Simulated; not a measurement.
# Which axis? Three views of Ca₄Ta₂O₉

Ca₄Ta₂O₉ (space group P3̄c1, No. 165), with a = 5.601 Å and c = 14.663 Å. Cell and atoms were relaxed with PBEsol.

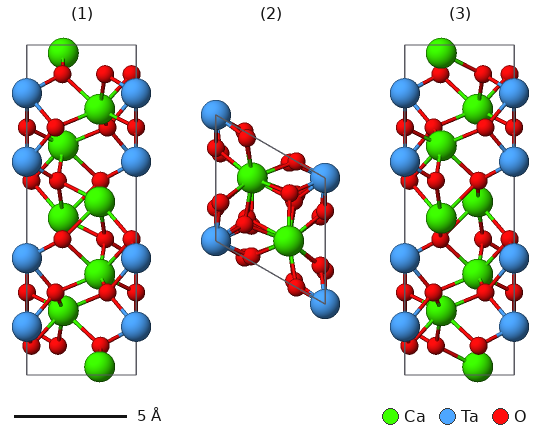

**Which panel looks down c?** Panel (2). Down c the outline of a hexagonal cell is a rhombus with angles of 60° and 120°, 5.60 Å on a side. The other two show rectangles of 4.85 by 14.66 Å, since a and b make an angle of 120° and so one of them is seen foreshortened.

Atoms that lie behind one another merge in such a view: the 46 balls drawn show at 36 places down a, 36 places down b and 28 places down c.

The run says nothing on whether this crystal structure is the stable one.

Run time: 52 s on 4 threads of Intel Xeon Platinum 8488C (Sapphire Rapids), shared host (cell relaxation, PBEsol, Ca4Ta2O9, 30 atoms, k-mesh 6×6×2, cutoff 420 eV).
